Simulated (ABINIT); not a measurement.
# MgTe (F-43m): G0W0 with ABINIT, start to end, part 3 of 3

How does a plane-wave GW calculation on MgTe (F-43m) run from the first input to the gap?

ABINIT 10.8.3; LDA and many-body steps on it, plane waves. Known limits of the many-body steps: not at the basis limit; no spin-orbit coupling.

So far. Step 4 (Empty states on the mesh, 4×4×4 mesh, 67 bands): On this mesh the gap is 2.179 eV. Step 5 (Screening, 4×4×4 mesh, 61 bands, screening to 106.1 eV): Local fields lower ε∞ by 15 %.

## Step 6: Self-energy, 4×4×4 mesh, 61 bands, screening to 106.1 eV

The self-energy is evaluated for the states that the input lists, and the levels follow from it, in one-shot runs by the linearised quasiparticle equation.

This step: G0W0 on LDA, plane waves, norm-conserving pseudopotentials.

The input, run.abi:

```
acell 3*1.0 Angstrom
rprim 
  0.000000000000 3.231998823900 3.231998823900
  3.231998823900 0.000000000000 3.231998823900
  3.231998823900 3.231998823900 0.000000000000
ntypat 2
znucl 12 52
natom 2
typat 1 2
xred 
  0.000000000000 0.000000000000 0.000000000000
  0.750000000000 0.750000000000 0.750000000000
pp_dirpath "pseudos"
pseudos "Mg.upf, Te.upf"
ecut 39
ngkpt 4 4 4
nshiftk 1
shiftk 0 0 0
kptopt 1
chksymbreak 0
istwfk *1
occopt 1
irdwfk 1
optdriver 4
nband 61
gwcalctyp 0
ecutsigx 39
symsigma 1
nkptgw 1
kptgw 
  0.0000000000 0.0000000000 0.0000000000
bdgw 
  15 21
ecuteps 3.9
irdscr 1
ppmodel 1
indata_prefix "in"
outdata_prefix "out"
tmpdata_prefix "tmp"
```

Command:

```console
$ OMP_NUM_THREADS=1 mpirun -n 8 abinit run.abi > log
```

Numbers of over 12 decimals in the logs are rounded to 6 here.

The log of the run:

```text
.Version 10.8.3 of ABINIT. v10.8.2 released Aug 2026.

 Symmetries : space group F-4 3 m (#216); Bravais cF (face-center cubic)
[... echo of the input left out ...]
== DATASET  1 ==================================================================
-   mpi_nproc: 8, omp_nthreads: 1 (-1 if OMP is not activated)

--- !DatasetInfo
iteration_state: {dtset: 1, }
dimensions: {natom: 2, nkpt: 8, mband: 61, nsppol: 1, nspinor: 1, nspden: 1, mpw: 5346, }
cutoff_energies: {ecut:  39.0, pawecutdg:  -1.0, }
electrons: {nelect:   3.40000000E+01, charge:   0.00000000E+00, occopt:   1.00000000E+00, tsmear:   1.00000000E-02, }

 SIGMA: Calculation of the GW corrections

 Based on a program developped by R.W. Godby, V. Olevano, G. Onida, and L. Reining.
 Incorporated in ABINIT by V. Olevano, G.-M. Rignanese, and M. Torrent.
.Using double precision arithmetic ; gwpc =  8

[... cell and pseudopotentials left out ...]
--------------------------------------------------------------------------------

 ==== K-mesh for the wavefunctions ====
 Number of points in the irreducible wedge :     8
[... list of points left out ...]
 Together with 24 symmetry operations and time-reversal symmetry
 yields    64 points in the full Brillouin Zone.

 ==== Q-mesh for screening function ====
 Number of points in the irreducible wedge :     8
[... list of points left out ...]
 Together with 24 symmetry operations and time-reversal symmetry
 yields    64 points in the full Brillouin Zone.

 vcoul_init : cutoff-mode = AUXILIARY_FUNCTION
 q-points for optical limit:   1
     1)      0.000010    0.000020    0.000030
 setmesh: FFT mesh size selected  =    50x   50x   50
          total number of points  =       125000

 Number of electrons calculated from density =   34.0000; Expected =   34.0000
 average of density, n =  0.074617
 r_s =    1.4735
 omega_plasma =   26.3497 [eV]

 === KS Band Gaps ===
  >>>> For spin  1
   Minimum direct gap =   2.1792 [eV], located at k-point      :   0.0000  0.0000  0.0000
   Fundamental gap    =   2.1792 [eV], Top of valence bands at :   0.0000  0.0000  0.0000
                                       Bottom of conduction at :   0.0000  0.0000  0.0000
 SIGMA fundamental parameters:
 PLASMON POLE MODEL  1
 number of plane-waves for SigmaX                 5209
 number of plane-waves for SigmaC and W            169
 number of plane-waves for wavefunctions          5209
 number of bands                                    61
 number of independent spin polarizations            1
 number of spinorial components                      1
 number of k-points in IBZ                           8
 number of q-points in IBZ                           8
 number of symmetry operations                      24
 number of k-points in BZ                           64
 number of q-points in BZ                           64
 number of frequencies for dSigma/dE                 9
 frequency step for dSigma/dE [eV]                0.25
 number of omega for Sigma on real axis              0
 max omega for Sigma on real axis  [eV]           0.00
 zcut for avoiding poles [eV]                     0.10

 EPSILON^-1 parameters (SCR file):
 dimension of the eps^-1 matrix on file            169
 dimension of the eps^-1 matrix used               169
 number of plane-waves for wavefunctions          5209
 number of bands                                    61
 number of q-points in IBZ                           8
 number of frequencies                               2
 number of real frequencies                          1
 number of imag frequencies                          1

 matrix elements of self-energy operator (all in [eV])

 Perturbative Calculation

--- !SelfEnergy_ee
iteration_state: {dtset: 1, }
kpoint     : [   0.000,    0.000,    0.000, ]
spin       : 1
KS_gap     :    2.179
QP_gap     :    3.404
Delta_QP_KS:    1.225
data: !SigmaeeData |
     Band     E0 <VxcDFT>   SigX SigC(E0)      Z dSigC/dE  Sig(E)    E-E0       E
       15   2.493 -12.856 -14.868   1.632   0.789  -0.267 -13.156  -0.300   2.192
       16   2.493 -12.856 -14.868   1.632   0.789  -0.267 -13.156  -0.300   2.192
       17   2.493 -12.856 -14.868   1.632   0.789  -0.267 -13.156  -0.300   2.192
       18   4.672 -10.278  -6.103  -3.035   0.811  -0.233  -9.353   0.925   5.596
       19   7.903  -9.368  -4.708  -3.608   0.797  -0.255  -8.530   0.839   8.742
       20   7.903  -9.368  -4.708  -3.608   0.797  -0.255  -8.530   0.839   8.742
       21   7.903  -9.368  -4.708  -3.608   0.797  -0.255  -8.530   0.839   8.742

== END DATASET(S) ==============================================================
================================================================================

 -outvars: echo values of variables after computation  --------
           etotal      0.0000000000E+00
            nband          61
             nkpt           8
          spgroup         216
 [... the other variables as echoed above ...]

 Calculation completed.
```

Elapsed: 3.6 s, on 8 MPI ranks of Arm Neoverse V1, shared host; peak memory 1.1 GiB.

This step gave:

```
G0W0 gap on the points computed              : 3.404 eV
starting gap on the mesh                     : 2.179 eV
k of the valence top                         : 0, 0, 0
k of the conduction bottom                   : 0, 0, 0
Z at the valence top                         : 0.789
Z at the conduction bottom                   : 0.811
least direct G0W0 gap on the computed points : 3.404 eV
```

The gap on the mesh goes from 2.18 eV to 3.40 eV, a correction of +1.22 eV.

Limits: finite bands, cutoff and mesh; no spin-orbit coupling. v1 is the top filled band, c1 the lowest empty one. The levels before and after the correction (eV, zero at the valence-band top of each column):

|  | conduction bottom | valence top |
| --- | --- | --- |
| Kohn-Sham | 2.18 | 0.00 |
| G0W0 | 3.40 | 0.00 |

```
             level  energy (eV)
Kohn-Sham  Γ v3-v1        0.000
Kohn-Sham     Γ c1        2.179
Kohn-Sham  Γ c2-c4        5.411
     G0W0  Γ v3-v1        0.000
     G0W0     Γ c1        3.404
     G0W0  Γ c2-c4        6.550
```

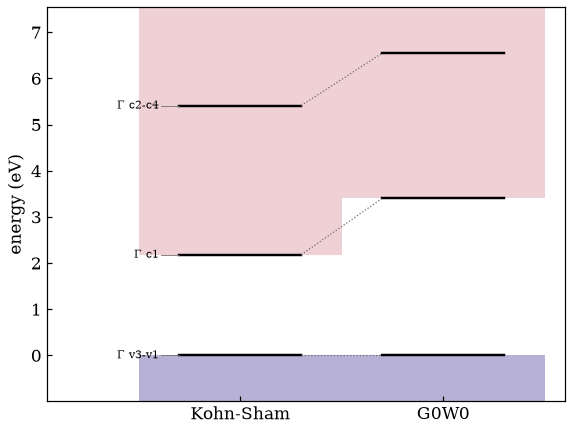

Levels before and after the correction. Shaded: valence and conduction bands.

## Step 7: Where the time went

Times are wall times on 8 MPI ranks of Arm Neoverse V1, shared host, good to a factor of about two.

| step | time | share | memory (GiB) |
| --- | --- | --- | --- |
| ground state | 12 s | 23 % | 0.68 |
| bands along the symmetry lines | 15 s | 29 % | 0.62 |
| empty states on the mesh | 9.5 s | 18 % | 0.59 |
| screening | 12 s | 23 % | 1.6 |
| self-energy | 3.6 s | 7 % | 1.1 |

## Step 8: Outcome

- LDA gap: 2.18 eV, direct
- G0W0 gap on the mesh: 3.40 eV
- GW settings: 4×4×4 mesh, 61 bands, screening to 106.1 eV, Godby-Needs plasmon pole
- known limits: not at the basis limit; no spin-orbit coupling

In words: G0W0 moves the gap on the mesh from 2.18 eV to 3.40 eV (+1.22 eV), with Z of 0.79 and 0.81 at the edges. Local fields lower the RPA ε∞ on this mesh from 7.74 to 6.58. Only 1 of the mesh's irreducible points was corrected, so a valley elsewhere could overtake. Bands and cutoff are finite, so the gap is not at the basis limit. The miss can reach some tenths of an eV and take either sign; the mesh is an error of its own. In the G0W0 run levels were corrected at 1 k point alone, so a gap called «on the mesh» is the least over those, and an edge elsewhere would be missed. The many-body steps are scalar-relativistic: spin-orbit coupling is not in them.

[Paths, hosts, dates, memory and timing lines, banners, echoed tables and standing remarks are left out of the program output.]

[Logs are printed without paths, hosts, clocks, repeated set-up lines and the standing remarks that a program may print on its own settings, such as how far it seeks lower states.]

[Runs of the session that timed out or met a known fault of the program may be left out.]

[Hosts, paths, dates, database ids (printed as entryN), source tags and the programs' standing remarks are cut or masked in the printed files.]

[G0W0 gaps are taken among the corrected bands and points alone; a level outside them can change the order at an edge.]

[Where the unnamed code stands beside ABINIT at settings called matched, ABINIT's density can come from a denser mesh and the files from another edition; pairs whose starting gaps differed by over 0.03 eV were left out, so agreement reads better than it is.]
